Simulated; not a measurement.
## Al9N: geometry relaxation (part 1 of 2)

Al9N (slab, 10 atoms in the cell), computed with DFT PBEsol, scalar-relativistic, plane waves, PAW, PAW set soft_1, no spin polarisation.

The structure derives from a Materials Project entry. The input holds or restrains some coordinates. Forces given for the steps count only the free coordinates.

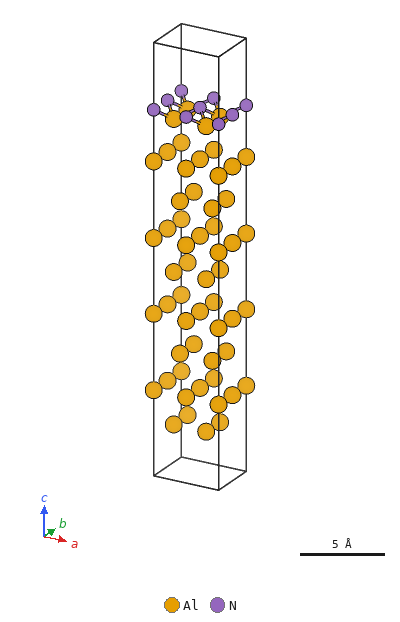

*The input geometry (ball-and-stick view of the 2 × 2 repeat of the cell, with the vacuum cut short, seen slightly off an axis). An atom can appear more than once, as a periodic image.*

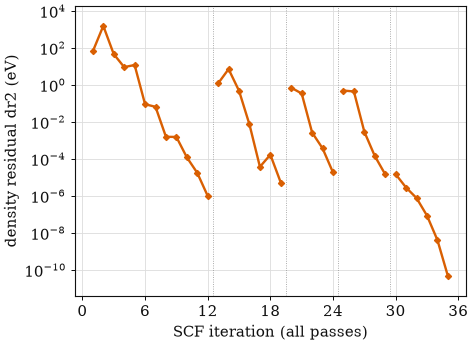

*Convergence of the self-consistent field: density residual dr2 against the SCF iteration. The dotted lines part the SCF passes of the relaxation: geometry steps, rejected trials and re-solves on a re-selected basis.*

The 5 passes take 5 to 12 iterations each, 35 in all.

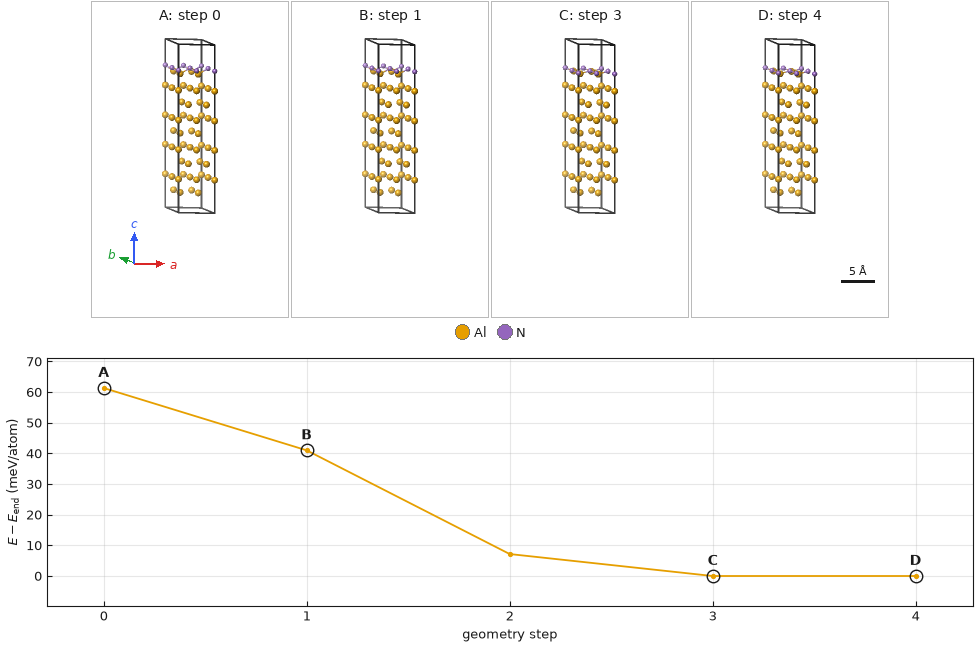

*Frames of the restrained relaxation (ball-and-stick view of the 2 × 2 repeat of the cell, with the vacuum cut short, seen slightly off an axis) above the curves, on which the letters mark them (the first geometry is step 0 here and step 1 in the log).*

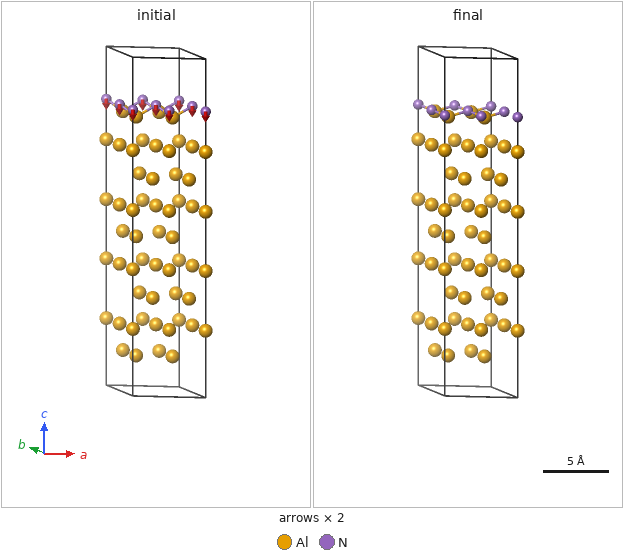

*Before (left) and after (right) the restrained relaxation, at one scale (ball-and-stick view of the 2 × 2 repeat of the cell, with the vacuum cut short, seen slightly off an axis). The red arrows give the displacements, magnified 2 times.*

After 4 geometry steps the energy has fallen by 61.3 meV per atom. The largest force component goes from 2.6 to 0.0074 eV/Å. N10 moves most: 0.43 Å. Al stays in place. The cell doesn't change. Distances before and after: Al9–N10 1.821 → 1.677 Å. Among the angles that change: N10–Al9–N10 102.3° → 115.4°, Al9–N10–Al9 102.3° → 115.4°. (Atoms are counted from 1 in the order of the input.)

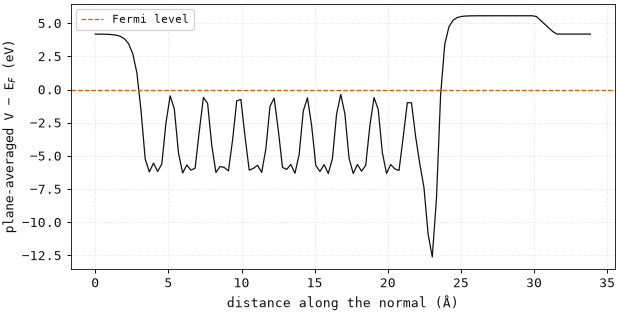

*Plane average of the electrostatic potential energy of an electron across the cell, from the Fermi level.*

The vacuum level lies 5.56 eV above the Fermi level on the upper side and 4.18 eV on the lower.

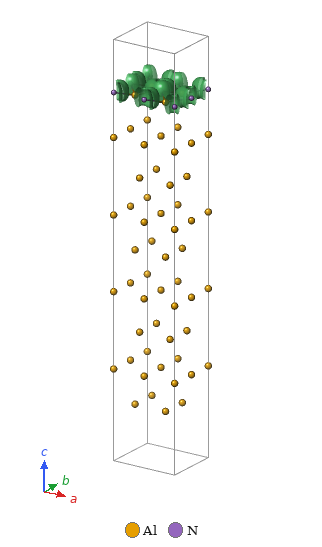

*Isosurface of the ELF at 0.8 (green), seen slightly off an axis. Core shells and regions of very low density are left out. Sticks mark near contacts.*

Along the contacts the grid gives the following. Al–N (1.68 Å): the ELF is about 0.85 at the midpoint. In a PAW calculation such maps are meaningful between the atoms, not at the nuclei.

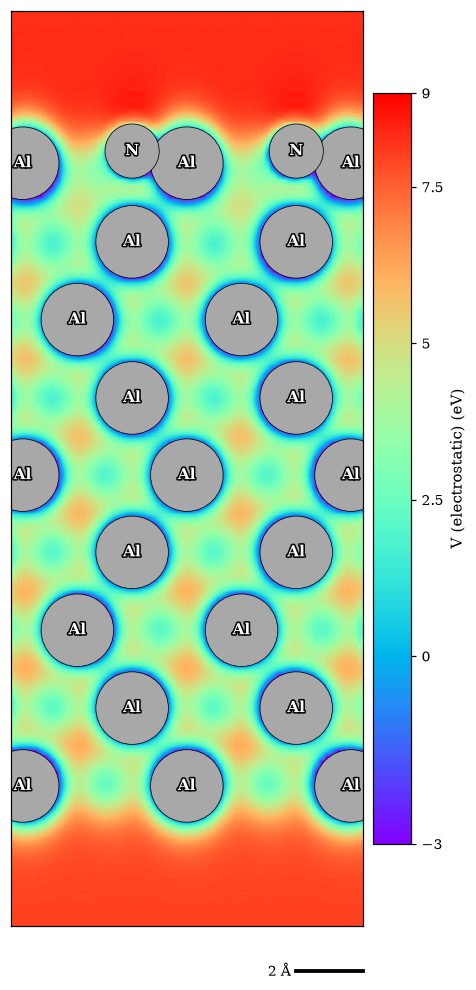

*Electrostatic potential energy of an electron on the (110) plane of the calculation cell, a cut from vacuum to vacuum. Grey discs, where drawn, cover atomic cores.*

The section cuts through Al and N sites.

These pictures come from the run below.

**Input**
```yaml
crystal:
  lattice:
    - [2.8360890834, 0.0, 0.0]
    - [-1.4180445417, 2.4561251936, 0.0]
    - [0.0, 0.0, 34.1378324787]
  atoms:
    - { symbol: Al, position: [0.3333333333, 0.6666666667, 0.1171720554] }
    - { symbol: Al, position: [0.0, 0.0, 0.1854391565] }
    - { symbol: Al, position: [0.6666666667, 0.3333333333, 0.2537062577] }
    - { symbol: Al, position: [0.0, 0.0, 0.3219733588] }
    - { symbol: Al, position: [0.3333333333, 0.6666666667, 0.3896661213] }
    - { symbol: Al, position: [0.0, 0.0, 0.4573304602] }
    - { symbol: Al, position: [0.6666666667, 0.3333333333, 0.5260691494] }
    - { symbol: Al, position: [0.0, 0.0, 0.594177494] }
    - { symbol: Al, position: [0.3333333333, 0.6666666667, 0.6631303406] }
    - { symbol: "N", position: [1.0, 1.0, 0.6864836231] }
basis:
  ecutwfc: 420
kpoints:
  mp_grid: { grid: [12, 12, 1] }
hamiltonian:
  xc: pbesol
  pseudopotentials: { kind: paw, paw: { folder: soft_1 } }
scf:
  occupations: { method: gaussian, width: 0.1 }
output:
  forces: true
  eigenvalues: true
  write_density: true
  write_potential: true
  elf: true
  volumetric_format: npy
relax:
  adjacent_minimum: "off"
  f_tol: 0.025
  max_steps: 16
  constraints: [{ sites: [0, 1, 2, 3, 4, 5, 6, 7, 8] }, { sites: [9], fix: xy }]
efield:
  axis: 3
  dipole_correction: true
  ramp_width: 0.04
```

Run as:
```bash
dft run input.yaml --threads 1 --pin off --max-ram 3072MiB --backend cpu --events-out ev --progress --plain --runs-dir out
```

**Log**
```
Warning: [file] the record states the generating functional pbe (its physics header spells it `PBE`), which answers neither for hamiltonian.xc's functional nor for the pbesol family's — results may be inconsistent (PPs are generated against a specific XC)
Warning: [file] the record states the generating functional pbe (its physics header spells it `PBE`), which answers neither for hamiltonian.xc's functional nor for the pbesol family's — results may be inconsistent (PPs are generated against a specific XC)
Engine: dft, x86_64-unknown-linux-gnu
Pseudopotentials: kind: paw
Pseudopotential: Al, paw, valence charge 3, recommended cutoff 420 eV (normal), [file]
Pseudopotential: N, paw, valence charge 5, recommended cutoff 420 eV (normal), [file]
Functional definition: PBEsol
  exchange = pbesol_x
  correlation = pbesol_c
Crystal: 10 atoms, lattice volume = 237.797 Å³
Basis set: ecut = 420 eV, 4675 PW (Γ), exchange–correlation on 40×40×480 points (8 copies of the dense FFT grid, shifted against one another)
Bands: 26, of which v1, the nominal top of the filled ones, is band 16 counted from 1 (15 counted from 0)
Symmetry: 6 space group operations
Space group: P3m1 (ITA 156), of the structure as read, at distance tolerance 6.2e-5 Å
k-points: 19 of 144 (time reversal used)
Non-local potential: Al, projectors of the file, l = 0: 2, l = 1: 2, l = 2: 1
Non-local potential: N, projectors of the file, l = 0: 2, l = 1: 2, l = 2: 1
PAW form: soft (Blöchl's): semilocal exchange-correlation on the pseudo side does not see the compensation charge
PAW frozen core: Al, regenerated for the run's functional, and the local potential with it (the file was generated under x = pbe(κ = 0.804, μ = 0.2195149727645171), c = pbe(β = 0.06672455060314922))
PAW frozen core: N, regenerated for the run's functional, and the local potential with it (the file was generated under x = pbe(κ = 0.804, μ = 0.2195149727645171), c = pbe(β = 0.06672455060314922))
PAW one-centre angular grid: Al, 110 points (default); XC on 64 Gauss nodes
PAW one-centre angular grid: N, 110 points (default); XC on 64 Gauss nodes
Initial density: superposition of atomic densities (neutral atoms: chi_scale 0, normalization atom)
Initial wavefunctions: pseudopotential atomic-orbital guess
Functional: x = pbesol(κ = 0.804, μ = 0.12345679012345678), c = pbesol(β = 0.046)
SCF iter   1: F=—  HF=-5103.766506 eV  |F-HF|=—  |Δ(HF+E_count)|=         —  Δρ=6.40e-2  dr2=6.39e1  ethr=3.10e-3  p=0.000 e·Å  D=4.19e-7 V/Å  ΔV_dip=-0.00 eV  dr2_dipole=7.60e1  V_vac-E_F(+/−)=7.37/7.37 eV  ⟨swp⟩=10.0  Hψ=3574  notcnv=0  defer=1
efield: sawtooth ramp at fractional position 0.8818 (placed from the atoms, in the widest stretch of the axis that holds none; the zero of the levels goes with the place), width 0.0400; the density the first Hamiltonian is built on has a dipole p = 0.000 e·Å; the dipole correction subtracts the counter field D = 4.19e-7 V/Å, which shifts the + side's vacuum level by -0.00 eV against the − side's; the planar-averaged density in the ramp window peaks in size at 2.4e-6 e/Å³
preconditioner: auto → LDOS  [metal: Δε(μ)=0.070 eV  Ē_g=7.779 eV  σ=0.100 eV  W_gap=0.36  n_scr=20 (ndim 8)  ℏωp=13.2 eV  f_vac=0.304  D(μ)=2.94/eV (n_scr^D=16)  β→1.0]
SCF iter   2: F=—  HF=-5134.611875 eV  |F-HF|=—  |Δ(HF+E_count)|=    3.08e1  Δρ=1.67e-1  dr2=1.51e3  ethr=3.10e-3  p=-0.544 e·Å  D=-4.14e-1 V/Å  ΔV_dip=14.12 eV  dr2_dipole=1.54e3  V_vac-E_F(+/−)=15.38/1.26 eV  ⟨swp⟩=7.6  Hψ=1953  notcnv=0  defer=85  recentre
SCF iter   3: F=—  HF=-5101.622984 eV  |F-HF|=—  |Δ(HF+E_count)|=    3.30e1  Δρ=4.10e-2  dr2=4.51e1  ethr=3.10e-3  p=0.022 e·Å  D=1.68e-2 V/Å  ΔV_dip=-0.57 eV  dr2_dipole=5.53e1  V_vac-E_F(+/−)=6.14/6.71 eV  ⟨swp⟩=3.7  Hψ=1503  notcnv=0  defer=81
SCF iter   4: F=—  HF=-5099.166774 eV  |F-HF|=—  |Δ(HF+E_count)|=    2.46e0  Δρ=1.30e-2  dr2=8.92e0  ethr=3.10e-3  p=-0.079 e·Å  D=-5.98e-2 V/Å  ΔV_dip=2.04 eV  dr2_dipole=8.89e0  V_vac-E_F(+/−)=7.06/5.02 eV  ⟨swp⟩=2.8  Hψ=1106  notcnv=0  defer=69
SCF iter   5: F=—  HF=-5098.879427 eV  |F-HF|=—  |Δ(HF+E_count)|=   2.87e-1  Δρ=1.61e-2  dr2=1.16e1  ethr=3.10e-3  p=-0.142 e·Å  D=-1.08e-1 V/Å  ΔV_dip=3.68 eV  dr2_dipole=1.00e1  V_vac-E_F(+/−)=7.85/4.17 eV  ⟨swp⟩=2.2  Hψ=882  notcnv=0  defer=70
SCF iter   6: F=—  HF=-5098.768999 eV  |F-HF|=—  |Δ(HF+E_count)|=   1.10e-1  Δρ=2.45e-3  dr2=8.78e-2  ethr=3.10e-3  p=-0.136 e·Å  D=-1.03e-1 V/Å  ΔV_dip=3.53 eV  dr2_dipole=7.18e-2  V_vac-E_F(+/−)=7.68/4.15 eV  ⟨swp⟩=1.4  Hψ=639  notcnv=0  defer=68
SCF iter   7: F=—  HF=-5098.763060 eV  |F-HF|=—  |Δ(HF+E_count)|=   5.94e-3  Δρ=1.24e-3  dr2=6.39e-2  ethr=2.74e-4  p=-0.135 e·Å  D=-1.02e-1 V/Å  ΔV_dip=3.50 eV  dr2_dipole=5.05e-2  V_vac-E_F(+/−)=7.66/4.17 eV  ⟨swp⟩=1.9  Hψ=651  notcnv=0  defer=74
SCF iter   8: F=—  HF=-5098.760248 eV  |F-HF|=—  |Δ(HF+E_count)|=   2.81e-3  Δρ=7.80e-4  dr2=1.53e-3  ethr=2.00e-4  p=-0.132 e·Å  D=-1.01e-1 V/Å  ΔV_dip=3.43 eV  dr2_dipole=1.59e-6  V_vac-E_F(+/−)=7.63/4.20 eV  ⟨swp⟩=1.3  Hψ=462  notcnv=0  defer=74
SCF iter   9: F=—  HF=-5098.760658 eV  |F-HF|=—  |Δ(HF+E_count)|=   4.10e-4  Δρ=6.06e-4  dr2=1.50e-3  ethr=4.79e-6  p=-0.131 e·Å  D=-9.97e-2 V/Å  ΔV_dip=3.40 eV  dr2_dipole=1.21e-4  V_vac-E_F(+/−)=7.60/4.20 eV  ⟨swp⟩=2.3  Hψ=816  notcnv=0  defer=74
SCF iter  10: F=—  HF=-5098.760474 eV  |F-HF|=—  |Δ(HF+E_count)|=   1.84e-4  Δρ=2.15e-4  dr2=1.19e-4  ethr=4.70e-6  p=-0.131 e·Å  D=-9.99e-2 V/Å  ΔV_dip=3.41 eV  dr2_dipole=1.26e-5  V_vac-E_F(+/−)=7.60/4.19 eV  ⟨swp⟩=1.9  Hψ=599  notcnv=0  defer=74
SCF iter  11: F=—  HF=-5098.760449 eV  |F-HF|=—  |Δ(HF+E_count)|=   2.50e-5  Δρ=6.07e-5  dr2=1.71e-5  ethr=3.73e-7  p=-0.132 e·Å  D=-1.00e-1 V/Å  ΔV_dip=3.42 eV  dr2_dipole=2.92e-6  V_vac-E_F(+/−)=7.61/4.19 eV  ⟨swp⟩=2.1  Hψ=733  notcnv=0  defer=74
SCF iter  12: F=-5098.760447 eV  HF=-5098.760448 eV  |F-HF|=1.05e-6  |Δ(HF+E_count)|=   1.95e-6  Δρ=1.07e-5  dr2=9.68e-7  ethr=4.88e-8  p=-0.132 e·Å  D=-1.00e-1 V/Å  ΔV_dip=3.42 eV  dr2_dipole=1.97e-7  V_vac-E_F(+/−)=7.61/4.19 eV  ⟨swp⟩=31.5  Hψ=6498  notcnv=0
the search or the solves at the SCF's close seem to have found levels that the self-consistency loop had missed (the run counts 1). By its estimate they hold under 1e-12 electrons; where the run keeps them, the occupations were computed again with them
SCF 1 converged in 12 iterations: F = -5098.760447 eV  dr2 = 9.68e-7
  greatest PAW one-centre occupation: 0.824 electrons in one spin orbital (limit 2), on the N atom at site 9 (counted from 0), in its partial waves of l = 0
relax step   1: F+E_penalty+E_count = -5098.76044650 eV  Δ(F+E_penalty+E_count) = +0.000e0 eV  max|allowed force component| = 2.648e0 eV/Å  Δτ_max = 0.0000 Å  (12 SCF iters, dr2 threshold 1.56e-5 eV, accepted)
Initial density: handed on by an earlier stage of this run
Initial wavefunctions: those handed on with the density
SCF iter   1: F=—  HF=-5099.029427 eV  |F-HF|=—  |Δ(HF+E_count)|=         —  Δρ=9.35e-3  dr2=1.18e0  ethr=3.10e-3  p=-0.132 e·Å  D=-1.00e-1 V/Å  ΔV_dip=3.42 eV  dr2_dipole=8.35e-1  V_vac-E_F(+/−)=7.67/4.25 eV  ⟨swp⟩=2.4  Hψ=1228  notcnv=0  defer=66
efield: sawtooth ramp at fractional position 0.8818 (handed on by an earlier solve), width 0.0400; the density the first Hamiltonian is built on has a dipole p = -0.132 e·Å; the dipole correction subtracts the counter field D = -1.00e-1 V/Å, which shifts the + side's vacuum level by +3.42 eV against the − side's; the planar-averaged density in the ramp window peaks in size at 1.9e-6 e/Å³
preconditioner: auto → LDOS  [metal: Δε(μ)=0.008 eV  Ē_g=7.658 eV  σ=0.100 eV  W_gap=0.04  n_scr=20 (ndim 8)  ℏωp=13.6 eV  f_vac=0.321  D(μ)=3.53/eV (n_scr^D=16)  β→1.0]
SCF iter   2: F=—  HF=-5099.072059 eV  |F-HF|=—  |Δ(HF+E_count)|=   4.26e-2  Δρ=1.63e-2  dr2=6.97e0  ethr=3.10e-3  p=-0.124 e·Å  D=-9.43e-2 V/Å  ΔV_dip=3.22 eV  dr2_dipole=5.79e0  V_vac-E_F(+/−)=7.27/4.05 eV  ⟨swp⟩=2.1  Hψ=936  notcnv=0  defer=65  recentre
SCF iter   3: F=—  HF=-5098.973349 eV  |F-HF|=—  |Δ(HF+E_count)|=   9.87e-2  Δρ=4.17e-3  dr2=4.68e-1  ethr=3.10e-3  p=-0.125 e·Å  D=-9.53e-2 V/Å  ΔV_dip=3.25 eV  dr2_dipole=3.74e-1  V_vac-E_F(+/−)=7.48/4.23 eV  ⟨swp⟩=2.1  Hψ=671  notcnv=0  defer=72
SCF iter   4: F=—  HF=-5098.964856 eV  |F-HF|=—  |Δ(HF+E_count)|=   8.49e-3  Δρ=4.84e-4  dr2=7.06e-3  ethr=1.46e-3  p=-0.125 e·Å  D=-9.49e-2 V/Å  ΔV_dip=3.24 eV  dr2_dipole=5.66e-3  V_vac-E_F(+/−)=7.43/4.19 eV  ⟨swp⟩=1.0  Hψ=556  notcnv=0  defer=73
SCF iter   5: F=—  HF=-5098.963852 eV  |F-HF|=—  |Δ(HF+E_count)|=   1.00e-3  Δρ=6.66e-5  dr2=3.65e-5  ethr=2.21e-5  p=-0.126 e·Å  D=-9.55e-2 V/Å  ΔV_dip=3.26 eV  dr2_dipole=1.75e-5  V_vac-E_F(+/−)=7.45/4.19 eV  ⟨swp⟩=2.0  Hψ=714  notcnv=0  defer=73
SCF iter   6: F=—  HF=-5098.963863 eV  |F-HF|=—  |Δ(HF+E_count)|=   1.14e-5  Δρ=7.16e-5  dr2=1.64e-4  ethr=1.14e-7  p=-0.125 e·Å  D=-9.52e-2 V/Å  ΔV_dip=3.25 eV  dr2_dipole=1.40e-4  V_vac-E_F(+/−)=7.44/4.19 eV  ⟨swp⟩=24.7  Hψ=6378  notcnv=0
SCF iter   7: F=-5098.963854 eV  HF=-5098.963863 eV  |F-HF|=9.20e-6  |Δ(HF+E_count)|=   1.32e-7  Δρ=1.24e-5  dr2=5.09e-6  ethr=1.14e-7  p=-0.125 e·Å  D=-9.51e-2 V/Å  ΔV_dip=3.25 eV  dr2_dipole=4.51e-6  V_vac-E_F(+/−)=7.43/4.19 eV  ⟨swp⟩=14.7  Hψ=4408  notcnv=0
SCF 2 converged in 7 iterations: F = -5098.963854 eV  dr2 = 5.09e-6
  greatest PAW one-centre occupation: 0.823 electrons in one spin orbital (limit 2), on the N atom at site 9 (counted from 0), in its partial waves of l = 0
relax step   2: F+E_penalty+E_count = -5098.96385379 eV  Δ(F+E_penalty+E_count) = -2.034e-1 eV  max|allowed force component| = 2.291e0 eV/Å  Δτ_max = 0.0821 Å  (7 SCF iters, dr2 threshold 1.00e-4 eV, accepted)
iter 1 solved again at ethr=1.89e-3 eV; its pass at ethr=3.10e-3 eV (dr2=6.05e-1 eV) is discarded
```

The PBEsol relaxation behind this (10 atoms in its input) took 72 s of wall time on one thread of Intel Xeon Platinum 8259CL (Skylake/Cascade Lake), with a peak memory of 0.51 GiB. The host was shared, and the program was a development build.
